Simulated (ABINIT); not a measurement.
# Band structure of BAs

BAs (space group P6₃mc, No. 186), a = 3.391 Å and c = 5.610 Å. The bands below were computed with LDA in ABINIT (a plane-wave cutoff of 1197 eV). Dots are the computed points. Zero is the top of the valence band.

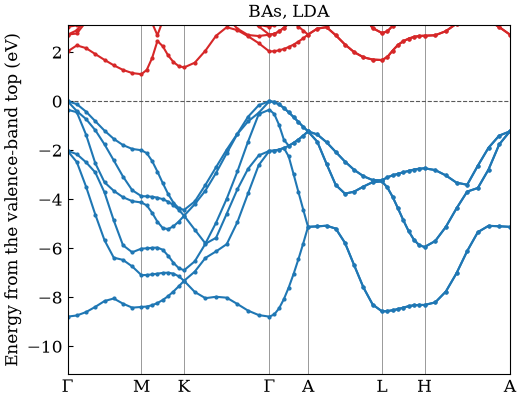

## Exercises

1. Where on the path does the valence band peak?
2. Where does the lowest empty state lie?
3. Is the gap on this path direct, and how large is it?

## Answers

1. At Γ.
2. At M.
3. Indirect, 1.10 eV; the smallest vertical gap is 2.03 eV.

Gaps from LDA tend to fall short of measured ones, often by a third or more. Spin–orbit coupling isn't included. This is not the usual form of BAs, which has the space group F4̄3m.

Measured cost of this study's runs, whether or not they are used above (ABINIT, LDA, BAs, 4 atoms, cutoff 44 Ha), all on 8 MPI ranks of AMD EPYC 9B45 (Zen 5), shared host:

| run | k-mesh | wall time |
| --- | --- | --- |
| SCF | 6×6×4 | 12 s |
| bands | – | 18 s |

Each time is that of one step. Some steps read the files of earlier runs, which need not all be listed here.
